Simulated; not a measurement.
# Monolayer T-TaS2, strain -2 %: surface electronic structure

Aim: the bands that angle-resolved photoemission would see on monolayer T-TaS2, strain -2 %, and the vacuum level. The plain 1×1 cell leaves out the charge-density wave that the real sheet forms. Spin–orbit coupling is left out of the bands unless a step names it.

Calculated with an electronic-structure code; DFT, PBEsol, plane-wave PAW, scalar-relativistic; PAW set soft_1.

## Step 1: The structure

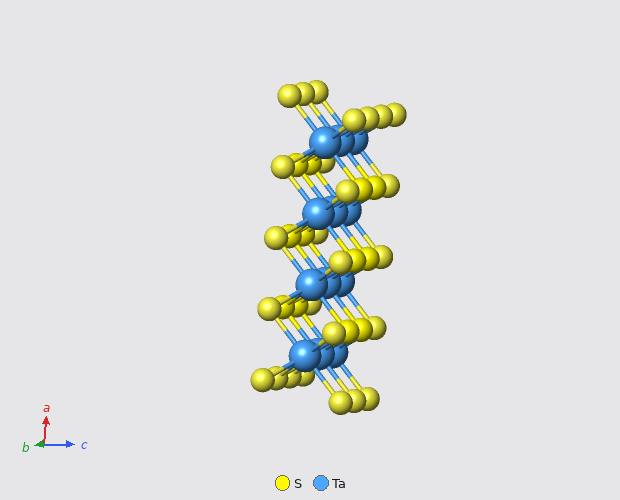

Start, viewed from the side, with the c axis across the page; sulfur yellow, tantalum blue. 3×2×1 cells are drawn. Some periodic images of atoms are drawn too.

The cell holds 3 atoms: 2 S and 1 Ta. Cell: a = 3.283 Å, b = 3.283 Å, c = 17.930 Å, α = 90.0°, β = 90.0°, γ = 120.0°. It derives from TaS2. How the cell was made: sheets cut from a layered crystal; 1 sheet; biaxial strain (%): -2. Regions: L1, 1 atom (1 S); L2, 1 atom (1 Ta); L3, 1 atom (1 S). Vacuum lies along c.

## Step 2: Relaxing the atoms

Levels and vacuum steps follow bond lengths, so the atoms are relaxed first. A dispersion term is on.

input.yaml reads:

```yaml
crystal:
  lattice:
    - [3.283, 0.0, 0.0]
    - [-1.6415, 2.8431614009, 0.0]
    - [0.0, 0.0, 17.93]
  atoms:
    - { symbol: S, position: [0.333333333, 0.666666667, 0.581706637] }
    - { symbol: Ta, position: [0.0, 0.0, 0.5], spin: -0.6 }
    - { symbol: S, position: [0.666666667, 0.333333333, 0.418293363] }
magnetization:
  spin_polarized: true
kpoints:
  mp_grid: { grid: [6, 6, 1] }
scf:
  occupations: { method: fermi_dirac, width: 0.02 }
  n_extra_bands: 8
hamiltonian:
  xc: pbesol
  pseudopotentials: { kind: paw, paw: { folder: soft_1 }, xc_functional: pbe }
  dispersion: d3bj
output:
  forces: true
  write_potential: true
  volumetric_format: []
relax:
  f_tol: 0.03
  max_steps: 45
```

Launch:

```console
> dft run input.yaml --threads 4 --pin off --max-ram 11264MiB --backend cpu --events-out ev --progress --plain --runs-dir out
```

Numbers of over 12 decimals in the logs are rounded to 6 here.

What it wrote:

```text
scf.n_extra_bands = 8 over 13 filled bands (N_el = 25.0): the run solves 21 bands
Engine: dft, aarch64-unknown-linux-gnu
Pseudopotentials: kind: paw
Pseudopotential: S, paw, valence charge 6, recommended cutoff 420 eV (normal), soft_1/S.paw
Pseudopotential: Ta, paw, valence charge 13, recommended cutoff 420 eV (normal), soft_1/Ta.paw
Functional definition: PBEsol
  exchange = pbesol_x
  correlation = pbesol_c
Crystal: 3 atoms, lattice volume = 167.360 Å³
Basis set: ecut = 420 eV, 3311 PW (Γ), exchange–correlation on 48×48×240 points (8 copies of the dense FFT grid, shifted against one another)
Bands: 21, of which v1, the nominal top of the filled ones, is band 13 counted from 1 (12 counted from 0)
Symmetry: 12 space group operations
Space group: P-3m1 (ITA 164), of the structure as read, at distance tolerance 5.5e-5 Å
Magnetic group: BNS 164.85 (UNI 1315), of the structure as read, at distance tolerance 5.5e-5 Å
k-points: 7 of 36
Non-local potential: S, projectors of the file, l = 0: 2, l = 1: 2, l = 2: 1
Non-local potential: Ta, projectors of the file, l = 0: 3, l = 1: 2, l = 2: 2, l = 3: 1
PAW form: soft (Blöchl's): semilocal exchange-correlation on the pseudo side does not see the compensation charge
PAW frozen core: S, regenerated for the run's functional, and the local potential with it (the file was generated under x = pbe(κ = 0.804, μ = 0.219515), c = pbe(β = 0.066725))
PAW frozen core: Ta, regenerated for the run's functional, and the local potential with it (the file was generated under x = pbe(κ = 0.804, μ = 0.219515), c = pbe(β = 0.066725))
PAW one-centre angular grid: S, 110 points (default); XC on 64 Gauss nodes
PAW one-centre angular grid: Ta, 590 points (default); XC on 64 Gauss nodes
Initial density: superposition of atomic densities (neutral atoms: chi_scale 0, normalization atom)
Starting moments: Σ|m| = 0.6 μB on 1 of 3 sites
Initial wavefunctions: pseudopotential atomic-orbital guess
Functional: x = pbesol(κ = 0.804, μ = 0.123457), c = pbesol(β = 0.046)
SCF iter   1: F=—  HF=-11581.594319 eV  |F-HF|=—  |Δ(HF+E_count)|=         —  Δρ=1.46e-2 (↑1.36e-2 ↓1.46e-2)  dr2=1.65e0  dr2_m=9.06e-3  M=-0.466 μB ∫|m|=0.473 μB  β_m=0.30  ethr=3.10e-3  ⟨swp⟩=11.6  Hψ=2328  notcnv=0
Mixer restart at iter 1: flushing history
preconditioner: auto → none  [insulator: Δε(μ)=0.069 eV  Ē_g=11.592 eV  σ=0.020 eV  W_gap=0.68  n_scr=10 (ndim 8)  ℏωp=11.8 eV  f_vac=0.627  D(μ)=3.59/eV (n_scr^D=10)  ε∞_Penn≈2.0]
SCF iter   2: F=—  HF=-11581.006018 eV  |F-HF|=—  |Δ(HF+E_count)|=   5.88e-1  Δρ=7.91e-3 (↑7.17e-3 ↓7.91e-3)  dr2=3.17e-1  dr2_m=6.79e-3  M=-0.374 μB ∫|m|=0.384 μB  β_m=0.41  ethr=3.10e-3  ⟨swp⟩=2.3  Hψ=566  notcnv=0  defer=37
preconditioner: auto → LDOS  [metal: Δε(μ)=0.022 eV  Ē_g=11.257 eV  σ=0.020 eV  W_gap=0.26  n_scr=10 (ndim 8)  ℏωp=11.8 eV  f_vac=0.633  D(μ)=5.80/eV (n_scr^D=56)]
spin=Collinear: LDOS preconditioning applied to the charge; magnetization (m = ρ↑ − ρ↓) channel mixes plain (no charge-response kernel on spin).
SCF iter   3: F=—  HF=-11580.926533 eV  |F-HF|=—  |Δ(HF+E_count)|=   7.95e-2  Δρ=3.56e-3 (↑3.17e-3 ↓3.56e-3)  dr2=2.88e-2  dr2_m=5.45e-3  M=-0.219 μB ∫|m|=0.254 μB  β_m=0.61  ethr=1.27e-3  ⟨swp⟩=2.8  Hψ=503  notcnv=0  defer=46
SCF iter   4: F=—  HF=-11580.967242 eV  |F-HF|=—  |Δ(HF+E_count)|=         —  Δρ=2.47e-3 (↑1.59e-3 ↓2.47e-3)  dr2=7.18e-3  dr2_m=5.28e-3  M=-0.064 μB ∫|m|=0.078 μB  β_m=0.61  ethr=1.15e-4  ⟨swp⟩=3.4  Hψ=562  notcnv=0  defer=46
SCF iter   5: F=—  HF=-11580.965787 eV  |F-HF|=—  |Δ(HF+E_count)|=   1.45e-3  Δρ=1.08e-3 (↑9.00e-4 ↓1.08e-3)  dr2=4.90e-4  dr2_m=1.38e-3  M=-0.039 μB ∫|m|=0.047 μB  β_m=0.80  ethr=2.87e-5  ⟨swp⟩=2.9  Hψ=569  notcnv=0  defer=43
SCF iter   6: F=—  HF=-11580.966199 eV  |F-HF|=—  |Δ(HF+E_count)|=   4.12e-4  Δρ=1.43e-4 (↑1.43e-4 ↓1.24e-4)  dr2=2.47e-5  dr2_m=2.32e-5  M=-0.011 μB ∫|m|=0.012 μB  β_m=0.84  ethr=1.96e-6  ⟨swp⟩=3.0  Hψ=640  notcnv=0  defer=41
SCF iter   7: F=—  HF=-11580.966231 eV  |F-HF|=—  |Δ(HF+E_count)|=   3.24e-5  Δρ=6.06e-5 (↑6.06e-5 ↓5.09e-5)  dr2=1.05e-6  dr2_m=4.55e-6  M=-0.005 μB ∫|m|=0.005 μB  β_m=0.92  ethr=9.88e-8  ⟨swp⟩=3.5  Hψ=622  notcnv=0  defer=41
SCF iter   8: F=—  HF=-11580.966238 eV  |F-HF|=—  |Δ(HF+E_count)|=   6.65e-6  Δρ=8.91e-6 (↑8.91e-6 ↓7.88e-6)  dr2=1.44e-7  dr2_m=8.33e-8  M=-0.001 μB ∫|m|=0.001 μB  β_m=0.96  ethr=4.19e-9  ⟨swp⟩=3.1  Hψ=599  notcnv=0  defer=41
SCF iter   9: F=—  HF=-11580.966238 eV  |F-HF|=—  |Δ(HF+E_count)|=   5.42e-7  Δρ=1.56e-6 (↑1.56e-6 ↓1.41e-6)  dr2=2.95e-9  dr2_m=2.49e-9  M=-0.000 μB ∫|m|=0.000 μB  β_m=0.96  ethr=5.76e-10  ⟨swp⟩=2.6  Hψ=522  notcnv=0  defer=41
SCF iter  10: F=-11580.966238 eV  HF=-11580.966238 eV  |F-HF|=8.37e-10  |Δ(HF+E_count)|=   8.13e-9  Δρ=4.48e-7 (↑4.33e-7 ↓4.48e-7)  dr2=2.92e-10  dr2_m=2.46e-10  M=-0.000 μB ∫|m|=0.000 μB  ethr=1.18e-11  ⟨swp⟩=7.0  Hψ=1759  notcnv=0
WARN: the starting moments were not kept: the SCF closed with an absolute magnetisation of 5.0e-5 μB, where they sum to 0.6 μB in size (1 site). That is at most 0.1 of that sum. Measured as dr2_m measures the in/out step, that magnetisation stands 2.8e-10 eV from none, at or under the dr2_threshold of 2.3e-5 eV: it is no larger than a step whose dr2_m would equal this threshold. The system may hold no moment; this SC [...]
SCF 1 converged in 10 iterations: F = -11580.966238 eV  dr2 = 2.92e-10
  greatest PAW one-centre occupation: 0.999 electrons in one spin orbital (limit 2), on the Ta atom at site 1 (counted from 0), in its partial waves of l = 0
relax step   1: F+E_penalty+E_count = -11580.96623841 eV  Δ(F+E_penalty+E_count) = +0.000e0 eV  max|allowed force component| = 1.303e0 eV/Å  Δτ_max = 0.0000 Å  (10 SCF iters, dr2 threshold 2.25e-5 eV, accepted)
Initial density: handed on by an earlier stage of this run
Starting moments: Σ|m| = 0.6 μB on 1 of 3 sites; this step starts from the density that it was given
Initial wavefunctions: those handed on with the density
iter 1 solved again at ethr=3.75e-4 eV; its pass at ethr=3.10e-3 eV (dr2=9.39e-2 eV) is discarded
SCF iter   1: F=—  HF=-11581.054983 eV  |F-HF|=—  |Δ(HF+E_count)|=         —  Δρ=2.15e-3 (↑2.15e-3 ↓2.15e-3)  dr2=7.97e-2  dr2_m=7.44e-10  M=-0.000 μB ∫|m|=0.000 μB  β_m=0.30  ethr=3.75e-4  ⟨swp⟩=2.1  Hψ=1465  notcnv=0  defer=42
preconditioner: auto → none  [insulator: Δε(μ)=0.271 eV  Ē_g=10.619 eV  σ=0.020 eV  W_gap=0.76  n_scr=10 (ndim 8)  ℏωp=11.8 eV  f_vac=0.627  D(μ)=6.40/eV (n_scr^D=68)  ε∞_Penn≈2.2]
SCF iter   2: F=—  HF=-11581.060581 eV  |F-HF|=—  |Δ(HF+E_count)|=   5.60e-3  Δρ=1.10e-3 (↑1.10e-3 ↓1.10e-3)  dr2=9.44e-3  dr2_m=1.07e-9  M=-0.000 μB ∫|m|=0.000 μB  β_m=0.28  ethr=3.19e-4  ⟨swp⟩=3.0  Hψ=480  notcnv=0  defer=42
SCF iter   3: F=—  HF=-11581.058969 eV  |F-HF|=—  |Δ(HF+E_count)|=   1.61e-3  Δρ=8.14e-4 (↑8.14e-4 ↓8.14e-4)  dr2=2.47e-3  dr2_m=8.08e-11  M=-0.000 μB ∫|m|=0.000 μB  β_m=0.48  ethr=3.77e-5  ⟨swp⟩=2.7  Hψ=432  notcnv=0  defer=42
SCF iter   4: F=—  HF=-11581.062110 eV  |F-HF|=—  |Δ(HF+E_count)|=   3.14e-3  Δρ=2.31e-4 (↑2.31e-4 ↓2.31e-4)  dr2=4.40e-4  dr2_m=2.38e-10  M=-0.000 μB ∫|m|=0.000 μB  β_m=0.49  ethr=9.89e-6  ⟨swp⟩=2.3  Hψ=474  notcnv=0  defer=42
SCF iter   5: F=—  HF=-11581.062310 eV  |F-HF|=—  |Δ(HF+E_count)|=   2.00e-4  Δρ=5.78e-5 (↑5.78e-5 ↓5.78e-5)  dr2=2.02e-5  dr2_m=2.06e-10  M=-0.000 μB ∫|m|=0.000 μB  β_m=0.58  ethr=1.76e-6  ⟨swp⟩=2.1  Hψ=341  notcnv=0  defer=42
SCF iter   6: F=-11581.062333 eV  HF=-11581.062334 eV  |F-HF|=5.88e-7  |Δ(HF+E_count)|=   2.42e-5  Δρ=1.04e-5 (↑1.04e-5 ↓1.03e-5)  dr2=8.14e-7  dr2_m=1.02e-10  M=-0.000 μB ∫|m|=0.000 μB  ethr=8.06e-8  ⟨swp⟩=10.4  Hψ=2283  notcnv=0
the starting moments were not kept: the SCF closed with an absolute magnetisation of 2.1e-4 μB, where they sum to 0.6 μB in size (1 site). That is at most 0.1 of that sum. Measured as dr2_m measures the in/out step, that magnetisation stands 4.1e-9 eV from none, at or under the dr2_threshold of 1.0e-4 eV: it is no larger than a step whose dr2_m would equal this threshold.
SCF 2 converged in 6 iterations: F = -11581.062333 eV  dr2 = 8.14e-7
relax step   2: F+E_penalty+E_count = -11581.06233326 eV  Δ(F+E_penalty+E_count) = -9.609e-2 eV  max|allowed force component| = 3.800e-1 eV/Å  Δτ_max = 0.1073 Å  (6 SCF iters, dr2 threshold 1.00e-4 eV, accepted)
SCF iter   1: F=—  HF=-11581.070773 eV  |F-HF|=—  |Δ(HF+E_count)|=         —  Δρ=3.99e-4 (↑3.99e-4 ↓3.99e-4)  dr2=1.40e-3  dr2_m=4.51e-10  M=-0.000 μB ∫|m|=0.000 μB  β_m=0.65  ethr=2.02e-4  ⟨swp⟩=4.4  Hψ=802  notcnv=0  defer=48
preconditioner: auto → none  [insulator: Δε(μ)=0.269 eV  Ē_g=10.756 eV  σ=0.020 eV  W_gap=0.75  n_scr=10 (ndim 8)  ℏωp=11.8 eV  f_vac=0.632  D(μ)=6.27/eV (n_scr^D=56)  ε∞_Penn≈2.2]
SCF iter   2: F=—  HF=-11581.071150 eV  |F-HF|=—  |Δ(HF+E_count)|=   3.78e-4  Δρ=1.78e-4 (↑1.78e-4 ↓1.78e-4)  dr2=6.07e-4  dr2_m=4.21e-10  M=-0.000 μB ∫|m|=0.000 μB  β_m=0.39  ethr=5.59e-6  ⟨swp⟩=3.6  Hψ=755  notcnv=0  defer=48
SCF iter   3: F=—  HF=-11581.070943 eV  |F-HF|=—  |Δ(HF+E_count)|=   2.07e-4  Δρ=1.29e-4 (↑1.29e-4 ↓1.29e-4)  dr2=1.26e-4  dr2_m=4.94e-10  M=-0.000 μB ∫|m|=0.000 μB  β_m=0.42  ethr=2.43e-6  ⟨swp⟩=2.0  Hψ=364  notcnv=0  defer=48
SCF iter   4: F=—  HF=-11581.071224 eV  |F-HF|=—  |Δ(HF+E_count)|=   2.81e-4  Δρ=5.70e-5 (↑5.68e-5 ↓5.70e-5)  dr2=2.28e-5  dr2_m=6.14e-10  M=-0.000 μB ∫|m|=0.000 μB  β_m=0.57  ethr=5.05e-7  ⟨swp⟩=2.0  Hψ=384  notcnv=0  defer=48
SCF iter   5: F=—  HF=-11581.071355 eV  |F-HF|=—  |Δ(HF+E_count)|=   1.31e-4  Δρ=2.34e-5 (↑2.29e-5 ↓2.34e-5)  dr2=7.75e-6  dr2_m=1.02e-9  M=-0.000 μB ∫|m|=0.000 μB  β_m=0.70  ethr=9.11e-8  ⟨swp⟩=2.9  Hψ=540  notcnv=0  defer=48
SCF iter   6: F=-11581.071377 eV  HF=-11581.071385 eV  |F-HF|=7.83e-6  |Δ(HF+E_count)|=   3.08e-5  Δρ=2.08e-5 (↑2.03e-5 ↓2.08e-5)  dr2=8.58e-6  dr2_m=6.01e-10  M=-0.001 μB ∫|m|=0.001 μB  ethr=3.10e-8  ⟨swp⟩=9.9  Hψ=2235  notcnv=0
the starting moments were not kept: the SCF closed with an absolute magnetisation of 5.4e-4 μB, where they sum to 0.6 μB in size (1 site). That is at most 0.1 of that sum. Measured as dr2_m measures the in/out step, that magnetisation stands 2.7e-8 eV from none, at or under the dr2_threshold of 9.0e-6 eV: it is no larger than a step whose dr2_m would equal this threshold.
SCF 3 converged in 6 iterations: F = -11581.071377 eV  dr2 = 8.58e-6
relax step   3: F+E_penalty+E_count = -11581.07137746 eV  Δ(F+E_penalty+E_count) = -9.044e-3 eV  max|allowed force component| = 4.744e-2 eV/Å  Δτ_max = 0.0270 Å  (6 SCF iters, dr2 threshold 9.02e-6 eV, accepted)
SCF iter   1: F=—  HF=-11581.071580 eV  |F-HF|=—  |Δ(HF+E_count)|=         —  Δρ=4.46e-5 (↑4.44e-5 ↓4.46e-5)  dr2=1.45e-5  dr2_m=1.66e-9  M=-0.001 μB ∫|m|=0.001 μB  β_m=0.65  ethr=6.54e-7  ⟨swp⟩=3.4  Hψ=868  notcnv=0  defer=48
preconditioner: auto → none  [insulator: Δε(μ)=0.276 eV  Ē_g=10.729 eV  σ=0.020 eV  W_gap=0.75  n_scr=10 (ndim 8)  ℏωp=11.8 eV  f_vac=0.632  D(μ)=6.28/eV (n_scr^D=56)  ε∞_Penn≈2.2]
SCF iter   2: F=—  HF=-11581.071529 eV  |F-HF|=—  |Δ(HF+E_count)|=   5.04e-5  Δρ=1.78e-5 (↑1.74e-5 ↓1.78e-5)  dr2=5.12e-6  dr2_m=2.41e-9  M=-0.001 μB ∫|m|=0.001 μB  β_m=0.41  ethr=5.79e-8  ⟨swp⟩=3.0  Hψ=656  notcnv=0  defer=48
SCF iter   3: F=—  HF=-11581.071528 eV  |F-HF|=—  |Δ(HF+E_count)|=   1.50e-6  Δρ=1.29e-5 (↑1.29e-5 ↓1.29e-5)  dr2=1.20e-6  dr2_m=2.76e-9  M=-0.001 μB ∫|m|=0.001 μB  β_m=0.42  ethr=2.05e-8  ⟨swp⟩=2.0  Hψ=366  notcnv=0  defer=48
SCF iter   4: F=—  HF=-11581.071529 eV  |F-HF|=—  |Δ(HF+E_count)|=   1.80e-6  Δρ=6.13e-6 (↑6.13e-6 ↓6.07e-6)  dr2=2.26e-7  dr2_m=3.63e-9  M=-0.001 μB ∫|m|=0.001 μB  β_m=0.58  ethr=4.81e-9  ⟨swp⟩=2.3  Hψ=394  notcnv=0  defer=48
SCF iter   5: F=—  HF=-11581.071530 eV  |F-HF|=—  |Δ(HF+E_count)|=   9.82e-7  Δρ=3.32e-6 (↑3.32e-6 ↓2.51e-6)  dr2=6.42e-8  dr2_m=6.41e-9  M=-0.001 μB ∫|m|=0.001 μB  β_m=0.79  ethr=9.05e-10  ⟨swp⟩=2.7  Hψ=507  notcnv=0  defer=48
iter 6 did not close the SCF: its close was put off for a magnetic moment that had not settled (scf_convergence_deferred on its scf_iter line)
SCF iter   6: F=-11581.071531 eV  HF=-11581.071531 eV  |F-HF|=1.84e-8  |Δ(HF+E_count)|=   2.34e-7  Δρ=2.18e-6 (↑2.18e-6 ↓1.70e-6)  dr2=2.53e-8  dr2_m=3.98e-9  M=-0.001 μB ∫|m|=0.001 μB  β_m=0.90  ethr=2.57e-10  ⟨swp⟩=8.2  Hψ=1921  notcnv=0
iter 7 did not close the SCF: its close was put off for a magnetic moment that had not settled (scf_convergence_deferred on its scf_iter line)
SCF iter   7: F=-11581.071531 eV  HF=-11581.071531 eV  |F-HF|=4.31e-9  |Δ(HF+E_count)|=   1.32e-8  Δρ=2.22e-6 (↑2.22e-6 ↓1.99e-6)  dr2=3.41e-9  dr2_m=6.59e-9  M=-0.002 μB ∫|m|=0.002 μB  β_m=0.95  ethr=1.01e-10  ⟨swp⟩=7.8  Hψ=1664  notcnv=0
iter 8 did not close the SCF: its close was put off for a magnetic moment that had not settled (scf_convergence_deferred on its scf_iter line)
SCF iter   8: F=-11581.071531 eV  HF=-11581.071531 eV  |F-HF|=9.00e-9  |Δ(HF+E_count)|=   3.07e-8  Δρ=2.86e-6 (↑2.86e-6 ↓2.64e-6)  dr2=4.16e-9  dr2_m=1.13e-8  M=-0.002 μB ∫|m|=0.002 μB  β_m=0.97  ethr=1.37e-11  ⟨swp⟩=7.0  Hψ=1713  notcnv=0
SCF iter   9: F=-11581.071531 eV  HF=-11581.071531 eV  |F-HF|=9.60e-10  |Δ(HF+E_count)|=   7.39e-8  Δρ=2.31e-7 (↑2.22e-7 ↓2.31e-7)  dr2=1.06e-9  dr2_m=4.35e-13  M=-0.000 μB ∫|m|=0.000 μB  ethr=1.37e-11  ⟨swp⟩=6.6  Hψ=1881  notcnv=0
the starting moments were not kept: the SCF closed with an absolute magnetisation of 1.5e-5 μB, where they sum to 0.6 μB in size (1 site). That is at most 0.1 of that sum. Measured as dr2_m measures the in/out step, that magnetisation stands 2.1e-11 eV from none, at or under the dr2_threshold of 1.0e-7 eV: it is no larger than a step whose dr2_m would equal this threshold.
SCF 4 converged in 9 iterations: F = -11581.071531 eV  dr2 = 1.06e-9
relax step   4: F+E_penalty+E_count = -11581.07153064 eV  Δ(F+E_penalty+E_count) = -1.532e-4 eV  max|allowed force component| = 1.526e-3 eV/Å  Δτ_max = 0.0029 Å  (9 SCF iters, accepted)
NSCF: frozen V_eff on 7 k-points
the band table was solved once a step of the walk had ended and its energy, with any forces and stress, was formed, with the checks that follow a solve (2557 applications of the Hamiltonian). They found nothing against the state; the energy, forces and stress were not computed again (output.eigenvalues in the input reference)
WARN: The input density's exchange-correlation potential varies sharply where the density is thin. Do not read a vacuum level from v_tot or v_xc, or from such a field of the output density. On a cell that repeats whose density bears no net charge and no dipole along the vacuum's axis use v_es (v_loc + v_h of the components); under efield.dipole_correction with no amplitude use v_es + v_field, which holds any external [...]
SCF converged after 9 iterations
Magnetization: -0.0000 μB (12.5000 up, 12.5000 down)
Absolute magnetization: 0.0000 μB (∫|ρ↑−ρ↓|, with the PAW one-centre terms)
Spin contamination: 0.0000 ħ² per cell (⟨S²⟩ above its minimum at these occupations)
Per-site moments (μB) at R_I (Å): [(-1.9552100181961915e-6, 1.009549), (-5.1900006626440995e-6, 1.009549), (-1.955210018180649e-6, 1.009549)]
Free energy (F): -11581.071531 eV
Harris-Foulkes:  -11581.071531 eV  (|F-HF|=9.60e-10)
Internal energy: -11581.063930 eV  (E = F + TS)
E sigma→0 (E₀):  -11581.067730 eV
Entropy (-TS):   -0.007601 eV (-2.534 meV/atom)
Fermi energy:    0.362525 eV
--- Per-component energies (eV) ---
  E_band       = -443.511204
  E_kinetic    = 605.513737
  E_local      = -11644.874322  (includes V_loc(G=0)·N_el)
  E_nonlocal   = 61.261035
  E_hartree    = 5529.339756
  E_xc         = -495.427845
  E_vxc        = -399.357503  (∫ρ·V_xc dr)
  E_paw        = -9366.149899  (= ΣΔE_a)
  E_vpaw       = -124.731485  (= ΣTr[D̂ρ^β])
  E_aug_tail   = 0.000103  (compensation charges beyond the density's cutoff)
  E_ewald      = 3729.650650
  E_disp       = -0.714755  (pairwise vdW)
  E_core_change = 0.337612  (= ΣΔE_core)
  E_smearing   = -0.007601  (= −TS)
  E_closure    = -0.000000  (closes the sum)
  Σ components = -11581.071531   (vs F -11581.071531, Δ=0.00e0)
--- Forces (eV/Å), atoms counted from 1 ---
  atom   1  S      0.00000000    -0.00000000     0.00152553
  atom   2  Ta     0.00000000    -0.00000000     0.00000000
  atom   3  S      0.00000000     0.00000000    -0.00152553
  max |Σ_I F_I| component: 4.34e-19 eV/Å
--- Band table (eV; the first three rows and the last of 14) ---
  k-point 0 ↑: bands = [... 9 lower, -2.5288, -0.2522, -0.2522, 0.4601, 0.4601, 0.4802, 4.4169, 4.4169, ... 4 higher]
  k-point 1 ↑: bands = [... 9 lower, -2.5833, -1.8385, -1.2925, 0.1092, 1.4249, 1.5878, 3.6849, 4.3950, ... 4 higher]
  k-point 2 ↑: bands = [... 9 lower, -3.3754, -2.3662, -1.6250, -0.7402, 2.4617, 2.5077, 4.7135, 4.7879, ... 4 higher]
  k-point 6 ↓: bands = [... 9 lower, -3.4150, -3.4150, -3.2810, 1.9037, 1.9037, 1.9400, 4.8510, 4.8510, ... 4 higher]
--- Relaxed structure (4 steps of the walk, 4 accepted, 0 SCFs on fresh bases) ---
  F+E_penalty+E_count = -11581.07153064 eV   max|allowed force component| = 1.526e-3 eV/Å
  atoms:
    - { symbol: S, position: [0.333333, 0.666667, 0.586349] }
    - { symbol: Ta, position: [0, 0, 0.500000] }
    - { symbol: S, position: [0.666667, 0.333333, 0.413651] }
```

Run time: 4.7 s. Hardware: 4 threads of Arm Neoverse V2, shared host; peak memory 0.42 GiB.

(Part 1 of 3 ends here.)

[Logs are printed without paths, hosts, clocks, repeated set-up lines and the standing remarks that a program may print on its own settings, such as how far it seeks lower states.]

[Hosts, paths, dates, database ids (printed as entryN), source tags and the programs' standing remarks are cut or masked in the printed files.]

[Maps of the electrostatic potential energy from the program leave out the sawtooth potential of an applied field or a dipole correction, so their vacuum need not be flat; work functions include it.]
